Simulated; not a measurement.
# Majority and minority states of VPt₃

VPt₃ in the tetragonal space group I4/mmm, a = 3.861 Å and c = 7.824 Å. Calculated with the r²SCAN functional (a plane-wave cutoff of 500 eV and 12 × 12 × 12 k-points); the density of states was taken on 18 × 18 × 18 k-points. Moments: V 1.2 μB, on a single atom of the cell; whether another order lies lower isn't shown here.

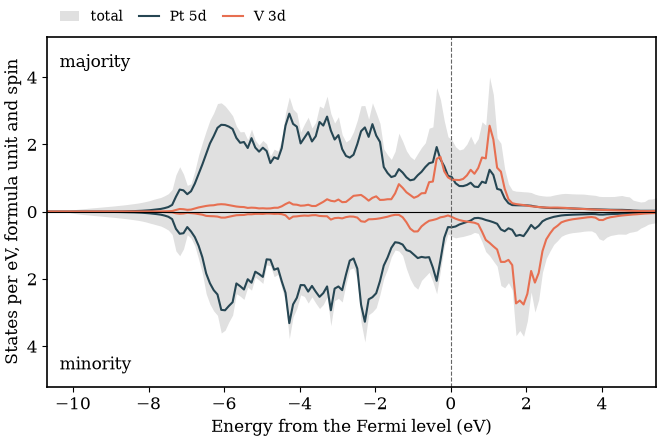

The net spin moment, the surplus of filled majority states, is 1.03 μB per formula unit. At the Fermi level the two spins have 2.2 (majority) and 0.72 (minority) states per eV and formula unit. Majority states prevail there. Averaged over filled and empty states, the V 3d states of the two spins are centred at −0.6 and 0.9 eV, an exchange splitting of 1.5 eV. r²SCAN tends to exaggerate moments in metals, and gives one to some in which none is measured.

The run has no spin–orbit coupling, which matters for Pt.

The run (SCF, states at listed k-points, bands and DOS, r2SCAN, spin-polarised, VPt3, 4 atoms, k-mesh 12×12×12, cutoff 500 eV, dense mesh 18×18×18) took 73 s on 4 threads of Intel Xeon Platinum 8375C at 2.90GHz (Ice Lake), shared host.
